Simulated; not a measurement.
## Run report: Al$_{2}$CdS$_{4}$, single-point calculation

Al$_{2}$CdS$_{4}$ (I-4, 7 atoms in the cell), computed with DFT r2SCAN, scalar-relativistic, plane waves, PAW; levels and slopes on a dense k mesh at the converged density, no spin polarisation.

The structure derives from an entry of the Crystallography Open Database. Figures and captions count atoms from 1; the log counts them from 0 in places.

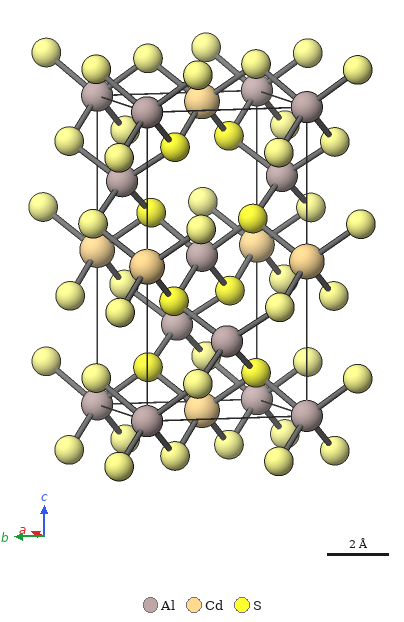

*The structure as given in the input (ball-and-stick view of the cell 2 times as large as that of the calculation, set on its symmetry axes, seen at an oblique angle; neighbours outside the cell are drawn fainter).*

Near neighbours in the crystal (not all of them lie inside the picture): Al has 4 S at 2.35 to 2.36 Å; Cd has 4 S at 2.41 Å; S has 2 Al at 2.35 to 2.36 Å and 1 Cd at 2.41 Å.

Key numbers:

- outcome: converged
- space group (tolerance 0.01 Å): I-4 (82)
- electrons treated: 50
- free energy: −12979.7482 eV
- Fermi energy: 5.892 eV
- gap on the k-point mesh: 3.19 eV
- pressure: −1.71 GPa
- largest force (length of the vector): 1.969 eV/Å
- hardware: 2 threads of Arm Neoverse N1, 98 GiB of memory available, shared host
- wall time: 12 min (CPU time 24 min)
- peak memory: 2.6 GiB

Input:
```yaml
crystal:
  lattice:
    - [-2.782, 2.782, 5.16]
    - [2.782, -2.782, 5.16]
    - [2.782, 2.782, -5.16]
  atoms:
    - { symbol: Al, position: [0.75, 0.25, 0.5] }
    - { symbol: Al, position: [0.0, 0.0, 0.0] }
    - { symbol: Cd, position: [0.5, 0.5, 0.0] }
    - { symbol: S, position: [0.37, 0.38, 0.49] }
    - { symbol: S, position: [0.62, 0.11, 0.99] }
    - { symbol: S, position: [0.89, 0.88, 0.51] }
    - { symbol: S, position: [0.12, 0.63, 0.01] }
basis:
  ecutwfc: 500
kpoints:
  mp_grid: { grid: [10, 10, 10] }
hamiltonian:
  xc: r2scan
  pseudopotentials: { kind: paw }
scf:
  occupations: { method: gaussian, width: 0.05 }
output:
  forces: true
  eigenvalues: true
  eigenstates:
    nscf_kmesh: { grid: [18, 18, 18] }
    top_band: c6
    de_dk: true
    localisation: true
  stress: true
checkpoint:
  write: ck
  compress: false
  write_wavefunctions: false
  write_every: 100000
```

Run as:
```bash
dft run input.yaml --threads 2 --pin off --max-ram 5120MiB --backend cpu --events-out ev --progress --plain --runs-dir out
```

Output:
```
Engine: dft, aarch64-unknown-linux-gnu
Pseudopotentials: kind: paw
Pseudopotential: Al, paw, valence charge 3, recommended cutoff 500 eV (meta_gga), Al.paw
Pseudopotential: Cd, paw, valence charge 20, recommended cutoff 500 eV (meta_gga), Cd.paw
Pseudopotential: S, paw, valence charge 6, recommended cutoff 500 eV (meta_gga), S.paw
Functional definition: r2SCAN
  parameter k0 = 0.174
  parameter k1 = 0.065
  parameter a1 = 4.9479
  exchange = r2scan_x(k0 = k0, k1 = k1, a1 = a1)
  correlation = r2scan_c
Crystal: 7 atoms, lattice volume = 159.744 Å³
Basis set: ecut = 500 eV, 4059 PW (Γ), exchange–correlation on 192×192×192 points (64 copies of the dense FFT grid, shifted against one another)
Bands: 32, of which v1, the nominal top of the filled ones, is band 25 counted from 1 (24 counted from 0)
Symmetry: 4 space group operations
Space group: I-4 (ITA 82), of the structure as read, at distance tolerance 5.4e-5 Å
k-points: 144 of 1000 (time reversal used)
Non-local potential: Al, projectors of the file, l = 0: 2, l = 1: 2, l = 2: 1
Non-local potential: Cd, projectors of the file, l = 0: 3, l = 1: 2, l = 2: 2, l = 3: 1
Non-local potential: S, projectors of the file, l = 0: 2, l = 1: 2, l = 2: 2
PAW form: soft (Blöchl's): semilocal exchange-correlation on the pseudo side does not see the compensation charge
PAW frozen core: Al, regenerated for the run's functional (the file was generated under x = pbe(κ = 0.804, μ = 0.2195149727645171), c = pbe(β = 0.06672455060314922))
PAW frozen core: Cd, regenerated for the run's functional (the file was generated under x = pbe(κ = 0.804, μ = 0.2195149727645171), c = pbe(β = 0.06672455060314922))
PAW frozen core: S, regenerated for the run's functional (the file was generated under x = pbe(κ = 0.804, μ = 0.2195149727645171), c = pbe(β = 0.06672455060314922))
PAW one-centre angular grid: Al, 302 points (default); XC on 160 Gauss nodes
PAW one-centre angular grid: Cd, 590 points (default); XC on 160 Gauss nodes
PAW one-centre angular grid: S, 302 points (default); XC on 160 Gauss nodes
Initial density: superposition of atomic densities (neutral atoms: chi_scale 0, normalization atom), corrected by the library's trained network
Initial wavefunctions: pseudopotential atomic-orbital guess
Functional: x = r2scan, c = r2scan; τ floored in thin density (d = 2e-4 eV/Å³)
SCF iter   1: F=—  HF=-12979.669480 eV  |F-HF|=—  |Δ(HF+E_count)|=         —  Δρ=4.93e-3  dr2=3.76e-2  dr2_τ=5.22e-2  ethr=1.77e-3  ⟨swp⟩=7.6  Hψ=22550  notcnv=0
preconditioner: auto → Resta (q_TF=auto, 2.248 Å⁻¹)  ε∞=4.0  [insulator: Δε(μ)=3.152 eV  Ē_g=10.963 eV  σ=0.050 eV  W_gap=1.00  n_scr=30 (ndim 8)  ℏωp=19.0 eV  f_vac=0.003  D(μ)=0.00/eV (n_scr^D=0)  ε∞_Penn≈4.0]
SCF iter   2: F=—  HF=-12979.750091 eV  |F-HF|=—  |Δ(HF+E_count)|=   8.06e-2  Δρ=3.12e-3  dr2=1.56e-2  dr2_τ=5.12e-4  ethr=7.52e-5  ⟨swp⟩=2.0  Hψ=9535  notcnv=0  defer=236
SCF iter   3: F=—  HF=-12979.748337 eV  |F-HF|=—  |Δ(HF+E_count)|=   1.75e-3  Δρ=7.60e-4  dr2=7.64e-4  dr2_τ=9.83e-5  ethr=3.11e-5  ⟨swp⟩=2.0  Hψ=6867  notcnv=0  defer=236
SCF iter   4: F=—  HF=-12979.748216 eV  |F-HF|=—  |Δ(HF+E_count)|=   1.22e-4  Δρ=2.03e-4  dr2=7.34e-5  dr2_τ=2.82e-6  ethr=1.53e-6  ⟨swp⟩=2.3  Hψ=8150  notcnv=0  defer=236
SCF iter   5: F=—  HF=-12979.748236 eV  |F-HF|=—  |Δ(HF+E_count)|=   2.07e-5  Δρ=8.49e-5  dr2=1.51e-5  dr2_τ=5.56e-7  ethr=1.47e-7  ⟨swp⟩=2.0  Hψ=7305  notcnv=0  defer=236
SCF iter   6: F=—  HF=-12979.748232 eV  |F-HF|=—  |Δ(HF+E_count)|=   4.69e-6  Δρ=1.81e-5  dr2=9.51e-7  dr2_τ=2.63e-8  ethr=3.01e-8  ⟨swp⟩=2.1  Hψ=6960  notcnv=0  defer=236
SCF iter   7: F=—  HF=-12979.748250 eV  |F-HF|=—  |Δ(HF+E_count)|=   1.80e-5  Δρ=3.48e-6  dr2=2.53e-8  dr2_τ=7.90e-10  ethr=1.90e-9  ⟨swp⟩=2.9  Hψ=7298  notcnv=0  defer=236
SCF iter   8: F=—  HF=-12979.748250 eV  |F-HF|=—  |Δ(HF+E_count)|=   1.33e-8  Δρ=9.82e-7  dr2=2.36e-9  dr2_τ=6.80e-11  ethr=5.06e-11  ⟨swp⟩=2.8  Hψ=7259  notcnv=0  defer=236
SCF iter   9: F=—  HF=-12979.748250 eV  |F-HF|=—  |Δ(HF+E_count)|=  4.22e-10  Δρ=1.81e-7  dr2=5.66e-11  dr2_τ=1.38e-12  ethr=4.72e-12  ⟨swp⟩=2.0  Hψ=6993  notcnv=0  defer=236
SCF iter  10: F=-12979.748250 eV  HF=-12979.748250 eV  |F-HF|=1.82e-12  |Δ(HF+E_count)|=  3.27e-11  Δρ=2.46e-8  dr2=1.39e-12  dr2_τ=8.39e-14  ethr=1.00e-12  ⟨swp⟩=11.4  Hψ=24377  notcnv=0
SCF 1 converged in 10 iterations: F = -12979.748250 eV  dr2 = 1.39e-12
  greatest PAW one-centre occupation: 1.001 electrons in one spin orbital (limit 2), on the Cd atom at site 2 (counted from 0), in its partial waves of l = 1
```

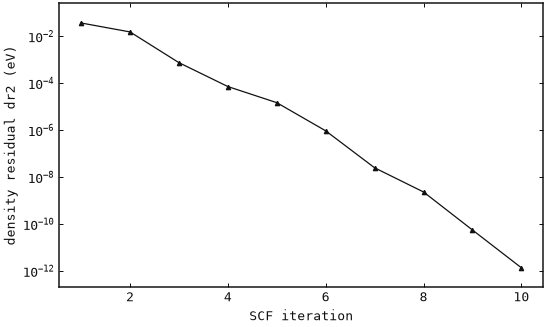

*Convergence of the self-consistent field: density residual dr2 against the SCF iteration.*

The residual falls at every step.

```
NSCF: frozen V_eff on 780 k-points
SCF converged after 10 iterations
Free energy (F): -12979.748250 eV
Harris-Foulkes:  -12979.748250 eV  (|F-HF|=1.82e-12)
Internal energy: -12979.748250 eV  (E = F + TS)
E sigma→0 (E₀):  -12979.748250 eV
Fermi energy:    5.892007 eV
--- Per-component energies (eV) ---
  E_band       = -604.328153
  E_kinetic    = 977.656942
  E_local      = -5425.808404  (includes V_loc(G=0)·N_el)
  E_nonlocal   = 165.107371
  E_hartree    = 2457.269134
  E_xc         = -609.036496
  E_vxc        = -686.817586  (∫ρ·V_xc dr)
  E_paw        = -7489.309657  (= ΣΔE_a)
  E_vpaw       = -586.822056  (= ΣTr[D̂ρ^β])
  E_aug_tail   = 0.000009  (compensation charges beyond the density's cutoff)
  E_vtau       = 37.817341  (kinetic-family band-sum trace: ∫τ·v_τ [+ j·A + Jᵃ·Aᵃ] dr)
  E_ewald      = -3054.503094
  E_core_change = -1.124054  (= ΣΔE_core)
  E_smearing   = -0.000000  (= −TS)
  E_closure    = 0.000000  (closes the sum)
  Σ components = -12979.748250   (vs F -12979.748250, Δ=0.00e0)
--- Forces (eV/Å), atoms counted from 1 ---
  atom   1  Al     0.00000000    -0.00000000     0.00000000
  atom   2  Al    -0.00000000    -0.00000000     0.00000000
  atom   3  Cd    -0.00000000     0.00000000     0.00000000
  atom   4  S     -1.75221313    -0.54448854     0.71413645
  atom   5  S     -0.54448854     1.75221313    -0.71413645
  atom   6  S      1.75221313     0.54448854     0.71413645
  atom   7  S      0.54448854    -1.75221313    -0.71413645
  max |Σ_I F_I| component: 0.00e0 eV/Å
--- Stress (GPa, compression-positive) ---
       -2.228956       0.000001      -0.000000
       -0.000001      -2.228956      -0.000000
       -0.000000      -0.000000      -0.668461
  P = ⅓ Tr σ = -1.7088 GPa (-17.088 kbar)
--- Band table (eV; the first three rows and the last of 144) ---
  k-point 0: bands = ["-99.6252", "-59.8123", "-59.7792", "-59.7792", "-8.8550", "-7.6456", "-7.6456", "-7.5349", "-3.2234", "-3.2097", "-3.1603", "-3.1603", "-3.1247", "-0.7415", "-0.1211", "1.1524", "1.3038", "1.3038", "1.8442", "1.9677", "2.6504", "2.6504", "4.1482", "4.1482", "4.2968", "7.4872", "7.8421", "8.8773", "10.3358", "10.3358", "11.3167", "11.4126"]
  k-point 1: bands = ["-99.6253", "-59.8123", "-59.7792", "-59.7792", "-8.8089", "-7.6747", "-7.6684", "-7.5411", "-3.2168", "-3.2083", "-3.1967", "-3.1609", "-3.1170", "-0.7341", "-0.1242", "1.0565", "1.1762", "1.5676", "1.8480", "2.0037", "2.6683", "2.7781", "3.8230", "4.1344", "4.2111", "7.8057", "8.0894", "9.0993", "10.2715", "10.3571", "11.0217", "11.3048"]
  k-point 2: bands = ["-99.6252", "-59.8123", "-59.7792", "-59.7792", "-8.6779", "-7.7508", "-7.7260", "-7.5658", "-3.2678", "-3.2038", "-3.1975", "-3.1624", "-3.1067", "-0.7538", "-0.2518", "1.0483", "1.3010", "1.4549", "1.9088", "2.2609", "2.8644", "2.9756", "3.3481", "3.9652", "4.1143", "8.2706", "8.6688", "9.7275", "10.1369", "10.3495", "10.7150", "11.0901"]
  k-point 143: bands = ["-99.6252", "-59.8123", "-59.7792", "-59.7792", "-8.2463", "-8.2428", "-7.6562", "-7.6562", "-3.4192", "-3.2200", "-3.2200", "-3.1817", "-3.1639", "-0.8094", "0.0340", "1.3531", "1.8298", "1.8298", "2.0880", "2.9166", "2.9166", "2.9599", "3.0436", "3.6789", "3.6789", "8.0813", "8.0813", "8.7984", "8.8687", "9.3095", "9.4647", "10.0567"]
--- Fermi surface from the table of eigenstates not read: on its mesh, or on one of the eight of every second point, the electrons fill whole bands (an insulator's do; a metal wants a denser output.eigenstates.nscf_kmesh) ---
```

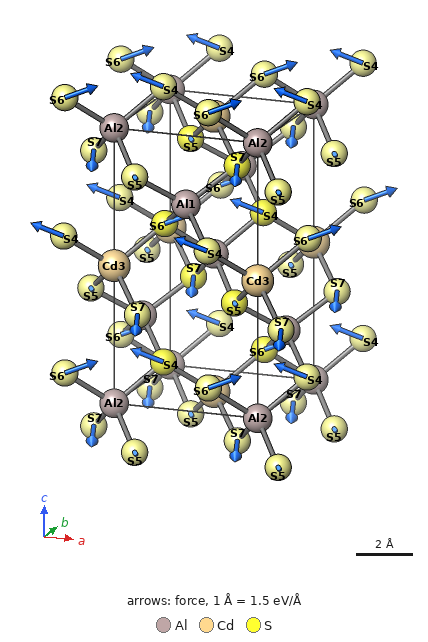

*Forces on the atoms as blue arrows (ball-and-stick view of the cell 2 times as large as that of the calculation, set on its symmetry axes, seen slightly off an axis; neighbours outside the cell are drawn fainter; atoms are numbered from 1 in the order of the input).*

The largest act on all 4 S atoms (1.97 eV/Å). The geometry is not a stationary point of this energy.

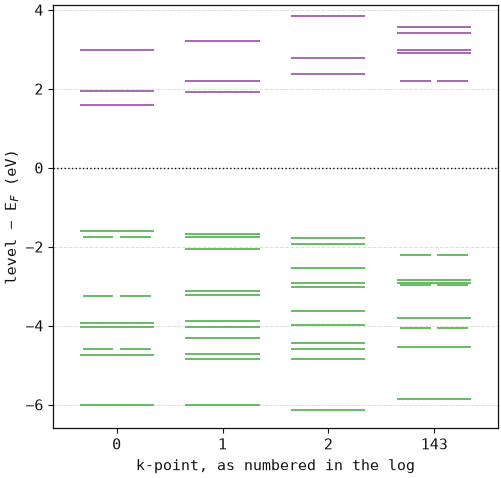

*Kohn–Sham levels near the Fermi level (dotted) at the few k-points that the log prints; levels within 0.02 eV of each other stand side by side.*

Among these points the highest filled and lowest empty levels are 3.19 eV apart, which is the gap on the mesh.
